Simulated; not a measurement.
# Sr2MoO4: which magnetic order is lowest, part 2 of 2

Wanted: the moments of Sr2MoO4 and the energy of each order that was tried.

Plane-wave spin-polarised DFT; first run at PBEsol with U = 1.6 eV on Mo d; each input names its own settings.

So far, largest site moment (μB): step 2 (order 1, typed as ferro +) 0.739; step 3 (order 2, typed as antiferro q=(0,0,1/2) +−) 0.624.

In doubt: couplings from runs with rigid moments are approximate, which bears on exchange couplings and what follows from them.

### Step 4. Order 3, typed as antiferro q=(0,1/2,0) +−

Level of this step: PBEsol with U = 1.6 eV on Mo d; plane-wave spin-polarised DFT, collinear, default PAW files, self-consistent single point.

The density is converged from the given moments; the state reached depends on that start.

To compare like with like, the orbital state of the lowest run so far is carried over.

The cell is doubled to 14 atoms to hold this order.

This run holds the same structure in another cell (b 7.044 → 14.088 Å, c 14.088 → 7.044 Å).

input.yaml

```yaml
crystal:
  lattice:
    - [-1.9467807415, 1.9467807415, 6.4837030641]
    - [3.893561483, -3.893561483, 12.9674061282]
    - [1.9467807415, 1.9467807415, -6.4837030641]
  atoms:
    - { symbol: Sr, position: [0.35105799, 0.175528995, 0.0] }
    - { symbol: Sr, position: [0.35105799, 0.675528995, 0.0] }
    - { symbol: Sr, position: [0.64894201, 0.324471005, 0.0] }
    - { symbol: Sr, position: [0.64894201, 0.824471005, 0.0] }
    - { symbol: Mo, position: [0.0, 0.0, 0.0], spin: 2.0 }
    - { symbol: Mo, position: [0.0, 0.5, 0.0], spin: -2.0 }
    - { symbol: O, position: [0.5, 0.0, 0.5] }
    - { symbol: O, position: [0.5, 0.5, 0.5] }
    - { symbol: O, position: [0.0, 0.25, 0.5] }
    - { symbol: O, position: [0.0, 0.75, 0.5] }
    - { symbol: O, position: [0.83682152, 0.41841076, 0.0] }
    - { symbol: O, position: [0.83682152, 0.91841076, 0.0] }
    - { symbol: O, position: [0.16317848, 0.08158924, 0.0] }
    - { symbol: O, position: [0.16317848, 0.58158924, 0.0] }
magnetization:
  spin_polarized: true
kpoints:
  mp_grid: { grid: [8, 4, 8] }
hamiltonian:
  xc: pbesol
  hubbard:
    occupation_matrices:
      a2_more:
        matrix:
          - [0.3611, 0.0, 0.0, 0.0, 0.0004]
          - [0.0, 0.79, 0.0134, 0.0, 0.0]
          - [0.0, 0.0134, 0.79, 0.0, 0.0]
          - [0.0, 0.0, 0.0, 0.3571, 0.0]
          - [0.0004, 0.0, 0.0, 0.0, 0.4852]
      a2_less:
        matrix:
          - [0.34, 0.0, 0.0, 0.0, 0.0003]
          - [0.0, 0.3386, -0.0022, 0.0, 0.0]
          - [0.0, -0.0022, 0.3386, 0.0, 0.0]
          - [0.0, 0.0, 0.0, 0.3393, 0.0]
          - [0.0003, 0.0, 0.0, 0.0, 0.381]
    sites:
      - { site: 4, l: d, u_eff: 1.6, starting_ns: [{ spin: up, occupation_matrix: a2_more }, { spin: down, occupation_matrix: a2_less }] }
      - { site: 5, l: d, u_eff: 1.6, starting_ns: [{ spin: up, occupation_matrix: a2_less }, { spin: down, occupation_matrix: a2_more }] }
    projectors: ortho-atomic
scf:
  occupations: { method: fermi_dirac, width: 0.1 }
  lower_state_search: "off"
checkpoint:
  write: ground.run
  compress: false
  write_wavefunctions: false
  write_every: 100000
```

Launch:

```
$ dft run input.yaml --threads 4 --pin off --max-ram 8192MiB --backend cpu --events-out ev --progress --plain --runs-dir out
```

Numbers of over 12 decimals in the logs are rounded to 6 here.

What it wrote:

```text
Warning: crystal.symmetry: narrowed to the stabiliser of the occupation matrices — unitary ops 4 → 2, anti-unitary 4 → 2; lowered by the specified shells (site 4, l: d), (site 5, l: d); largest admitted image defect 4.4e-16, smallest excluded 2.7e-2 — at a splitting's scale: the group the occupation matrices' own texture admits
[...]
Crystal: 14 atoms, lattice volume = 196.584 Å³
[...]
Free energy (F): -28262.718725 eV
[...]
Internal energy: -28262.620232 eV  (E = F + TS)
E sigma→0 (E₀):  -28262.669478 eV
Entropy (-TS):   -0.098493 eV (-7.035 meV/atom)
Fermi energy:    11.816010 eV
[...]
--- Specified on-site occupations, and those of the state reported ---
  electrons in the specified blocks: 9.0418 specified, 8.9978 found
[...]
Occupation matrices written to <dir>
[key lines of the parts left out:]
SCF converged after 17 iterations
Magnetization: 0.0000 μB (58.0000 up, 58.0000 down)
```

The job ended after 77 s (4 threads of Arm Neoverse V1, shared host; peak memory 2.7 GiB).

Site moment by atom:

```
atom  site moment (μB)
 Sr1             0.001
 Sr2            -0.001
 Sr3            -0.001
 Sr4             0.001
 Mo5             0.782
 Mo6            -0.782
  O7            -0.025
  O8             0.025
  O9             0.000
 O10             0.000
 O11            -0.033
 O12             0.033
 O13             0.033
 O14            -0.033
```

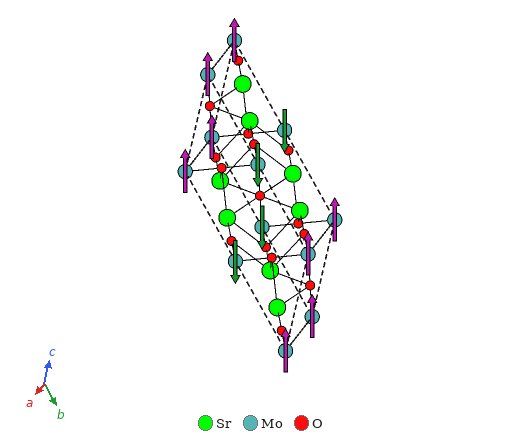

Site moment as arrows, the longest 0.782 μB. Up and down stand for the sign. Arrows give size and sign along the axis of quantisation, drawn up and down the page. The two directions have two colours. Some periodic images of atoms are drawn too.

The program warns that the typed orbital occupations were not kept in this run.

The run ends antiferromagnetic, with moments up to 0.782 μB, 10.9 meV an atom below the first run in free energy.

### Step 5. Order 4, typed as antiferro q=(0,0,1/2) +−

A self-consistent run from these starting moments shows which magnetic state they lead to.

An open shell under U can end in several orbital states, so this order is run again from the occupation matrices of the lowest run so far.

input.yaml

```yaml
crystal:
  lattice:
    - [-1.9467807415, 1.9467807415, 6.4837030641]
    - [1.9467807415, -1.9467807415, 6.4837030641]
    - [3.893561483, 3.893561483, -12.9674061282]
  atoms:
    - { symbol: Sr, position: [0.35105799, 0.35105799, 0.0] }
    - { symbol: Sr, position: [0.35105799, 0.35105799, 0.5] }
    - { symbol: Sr, position: [0.64894201, 0.64894201, 0.0] }
    - { symbol: Sr, position: [0.64894201, 0.64894201, 0.5] }
    - { symbol: Mo, position: [0.0, 0.0, 0.0], spin: 2.0 }
    - { symbol: Mo, position: [0.0, 0.0, 0.5], spin: -2.0 }
    - { symbol: O, position: [0.5, 0.0, 0.25] }
    - { symbol: O, position: [0.5, 0.0, 0.75] }
    - { symbol: O, position: [0.0, 0.5, 0.25] }
    - { symbol: O, position: [0.0, 0.5, 0.75] }
    - { symbol: O, position: [0.83682152, 0.83682152, 0.0] }
    - { symbol: O, position: [0.83682152, 0.83682152, 0.5] }
    - { symbol: O, position: [0.16317848, 0.16317848, 0.0] }
    - { symbol: O, position: [0.16317848, 0.16317848, 0.5] }
magnetization:
  spin_polarized: true
kpoints:
  mp_grid: { grid: [8, 8, 4] }
hamiltonian:
  xc: pbesol
  hubbard:
    occupation_matrices:
      a2_more:
        matrix:
          - [0.3645, 0.0, 0.0, -0.0004, 0.0]
          - [0.0, 0.8765, 0.0, 0.0, 0.0]
          - [0.0, 0.0, 0.7206, 0.0, 0.0002]
          - [-0.0004, 0.0, 0.0, 0.3593, 0.0]
          - [0.0, 0.0, 0.0002, 0.0, 0.6038]
      a2_less:
        matrix:
          - [0.339, 0.0001, 0.0, 0.0005, 0.0]
          - [0.0001, 0.3219, 0.0, 0.0, 0.0]
          - [0.0, 0.0, 0.2398, 0.0, 0.0001]
          - [0.0005, 0.0, 0.0, 0.3385, 0.0]
          - [0.0, 0.0, 0.0001, 0.0, 0.3349]
    sites:
      - { site: 4, l: d, u_eff: 1.6, starting_ns: [{ spin: up, occupation_matrix: a2_more }, { spin: down, occupation_matrix: a2_less }] }
      - { site: 5, l: d, u_eff: 1.6, starting_ns: [{ spin: up, occupation_matrix: a2_less }, { spin: down, occupation_matrix: a2_more }] }
    projectors: ortho-atomic
scf:
  occupations: { method: fermi_dirac, width: 0.1 }
  lower_state_search: "off"
checkpoint:
  write: ground.run
  compress: false
  write_wavefunctions: false
  write_every: 100000
```

What it wrote:

```text
[...]
Crystal: 14 atoms, lattice volume = 196.584 Å³
Basis set: ecut = 420 eV, 3827 PW (Γ), FFT grids on a1+a2+a3, a2, −a1+a2
Bands: 74, of which v1, the nominal top of the filled ones, is band 58 counted from 1 (57 counted from 0)
Symmetry: 2 space group operations
k-points: 132 of 256
[...]
Starting moments: Σ|m| = 4 μB on 2 of 14 sites
[...]
Free energy (F): -28262.584389 eV
[...]
Internal energy: -28262.383129 eV  (E = F + TS)
E sigma→0 (E₀):  -28262.483759 eV
Entropy (-TS):   -0.201259 eV (-14.376 meV/atom)
Fermi energy:    11.754542 eV
[...]
--- Specified on-site occupations, and those of the state reported ---
  electrons in the specified blocks: 8.9976 specified, 9.0417 found
[...]
Occupation matrices written to <dir>
[key lines of the parts left out:]
SCF converged after 21 iterations
Magnetization: 0.0000 μB (58.0000 up, 58.0000 down)
```

Wall time 87 s (4 threads); peak memory 2.8 GiB; 5.6 min of CPU time.

The run ends antiferromagnetic, with moments up to 0.624 μB, 1.33 meV an atom below the first run in free energy.

It ends on the same state as the earlier run of this order.

### Step 6. Start 5: ferro +

An open shell under U can end in several orbital states, so this order is run again from the occupation matrices of the lowest run so far.

input.yaml

```yaml
crystal:
  lattice:
    - [-1.9467807415, 1.9467807415, 6.4837030641]
    - [1.9467807415, -1.9467807415, 6.4837030641]
    - [1.9467807415, 1.9467807415, -6.4837030641]
  atoms:
    - { symbol: Sr, position: [0.35105799, 0.35105799, 0.0] }
    - { symbol: Sr, position: [0.64894201, 0.64894201, 0.0] }
    - { symbol: Mo, position: [0.0, 0.0, 0.0], spin: 2.0 }
    - { symbol: O, position: [0.5, 0.0, 0.5] }
    - { symbol: O, position: [0.0, 0.5, 0.5] }
    - { symbol: O, position: [0.83682152, 0.83682152, 0.0] }
    - { symbol: O, position: [0.16317848, 0.16317848, 0.0] }
magnetization:
  spin_polarized: true
kpoints:
  mp_grid: { grid: [8, 8, 8] }
hamiltonian:
  xc: pbesol
  hubbard:
    occupation_matrices:
      a2_more:
        matrix:
          - [0.3645, 0.0, 0.0, -0.0004, 0.0]
          - [0.0, 0.8765, 0.0, 0.0, 0.0]
          - [0.0, 0.0, 0.7206, 0.0, 0.0002]
          - [-0.0004, 0.0, 0.0, 0.3593, 0.0]
          - [0.0, 0.0, 0.0002, 0.0, 0.6038]
      a2_less:
        matrix:
          - [0.339, 0.0001, 0.0, 0.0005, 0.0]
          - [0.0001, 0.3219, 0.0, 0.0, 0.0]
          - [0.0, 0.0, 0.2398, 0.0, 0.0001]
          - [0.0005, 0.0, 0.0, 0.3385, 0.0]
          - [0.0, 0.0, 0.0001, 0.0, 0.3349]
    sites:
      - { site: 2, l: d, u_eff: 1.6, starting_ns: [{ spin: up, occupation_matrix: a2_more }, { spin: down, occupation_matrix: a2_less }] }
    projectors: ortho-atomic
scf:
  occupations: { method: fermi_dirac, width: 0.1 }
  lower_state_search: "off"
checkpoint:
  write: ground.run
  compress: false
  write_wavefunctions: false
  write_every: 100000
```

What it wrote:

```text
[...]
Crystal: 7 atoms, lattice volume = 98.292 Å³
Basis set: ecut = 420 eV, 1929 PW (Γ), FFT grids on a1+a3, a2+a3, a3
Bands: 37, of which v1, the nominal top of the filled ones, is band 29 counted from 1 (28 counted from 0)
Symmetry: 4 space group operations
k-points: 150 of 512
[...]
Starting moments: Σ|m| = 2 μB on 1 of 7 sites
[...]
Free energy (F): -14131.282854 eV
[...]
Internal energy: -14131.222198 eV  (E = F + TS)
E sigma→0 (E₀):  -14131.252526 eV
Entropy (-TS):   -0.060656 eV (-8.665 meV/atom)
Fermi energy:    12.244039 eV
[...]
--- Specified on-site occupations, and those of the state reported ---
  electrons in the specified blocks: 4.4988 specified, 4.4986 found
[...]
Occupation matrices written to <dir>
[key lines of the parts left out:]
SCF converged after 19 iterations
Magnetization: 1.5315 μB (29.7657 up, 28.2343 down)
```

The job ended after 32 s (4 threads; peak memory 1.1 GiB; 2.1 min of CPU time).

The run ends ferromagnetic, with moments up to 0.739 μB.

It ends on the same state as the earlier run of this order.

### Step 7. The states side by side

Lowest of the starts tried; no proof of the ground state. The states reached:

```
             typed order        final state  order kept  energy over the lowest (meV an atom)  energy (meV a magnetic atom)  largest moment (μB)  net moment (μB a cell)  atoms
antiferro q=(0,1/2,0) +-  antiferromagnetic         yes                                     0                             0                0.782                       0     14
antiferro q=(0,0,1/2) +-  antiferromagnetic         yes                                 9.595                         67.17                0.624                       0     14
                 ferro +      ferromagnetic         yes                                 10.93                         76.51                0.739                   1.532      7
```

### Step 8. Check by the couplings

Couplings from a run on the lowest state (rigid moments), for some of the shells:

```
 pair  distance (Å)  mean J (meV)  range within the shell (meV)
Mo–Mo          3.89         -2.78                            29
Mo–Mo          5.51         -2.23                             0
Mo–Mo          7.04       -0.0309                         0.053
Mo–Mo          7.79        -0.639                           3.4
Mo–Mo          8.71         0.533                          0.20
Mo–Mo          8.94       -0.0171                         0.092
Mo–Mo         10.50      -0.00112                             0
Mo–Mo         11.01       -0.0561                             0
```

With E = −Σ J e·e over ordered pairs, summed pair by pair out to 11.68 Å, the orders cost (meV a magnetic atom):

```
             typed order  self-consistent  from the couplings
antiferro q=(0,1/2,0) +-              0.0                 0.0
antiferro q=(0,0,1/2) +-             67.2                65.7
                 ferro +             76.5                82.5
```

### Step 9. Summary of results

```
lowest state found                : antiferromagnetic (typed antiferro q=(0,1/2,0) +−)
largest site moment in that state : 0.782 μB
net moment a cell in that state   : 0 μB
next state                        : antiferromagnetic, 67.2 meV a magnetic atom higher
```

**Reading.** Of the runs that finished, the antiferromagnetic state from the start «antiferro q=(0,1/2,0) +−» lies lowest, with moments up to 0.782 μB, 67 meV a magnetic atom below the next, another antiferromagnetic state. A coupling run on the lowest state with moments reads a negative rotation (-0.015 meV a cell at q = (-0.50, 0.00, -0.50) of its cell, a point of a coarse mesh), so another order, collinear or not, may lie lower; for orders in the ranking the self-consistent energies outweigh this reading. Some runs did not keep the orbital occupations they were started from; how far that moves their energies was not tested. The couplings rank the orders as the self-consistent runs do; the largest miss is 6.00 meV, on an order at 76.5 meV. These are free energies at a smearing of 0.1 eV.

To bear in mind: Only free energies at a smearing of 0.1 eV are compared; with states at the Fermi level the differences shift at zero width. Only the starts of this study were tried, which is no proof of the ground state: further patterns and wavevectors are not in the ranking. The cell is a computed entry of a database, at its computed volume; whether it is the phase that this substance takes at low temperature was not checked, so the results belong to this structure alone. The self-consistent state leaves out spin–orbit coupling, though moments sit on 4d or 5d atoms. The program's own search for lower states was off in the run that this rests on.

[Logs and program files are shortened in this print: banners, set-up blocks, solver, clock and traceback lines can be left out without a mark of their own.]

[Logs are printed without paths, hosts, clocks, repeated set-up lines and the standing remarks that a program may print on its own settings, such as how far it seeks lower states.]

[Hosts, paths, dates, database ids (printed as entryN), source tags and the programs' standing remarks are cut or masked in the printed files.]

[Where a cell is said to come from a database of computed structures, the database is the Materials Project.]
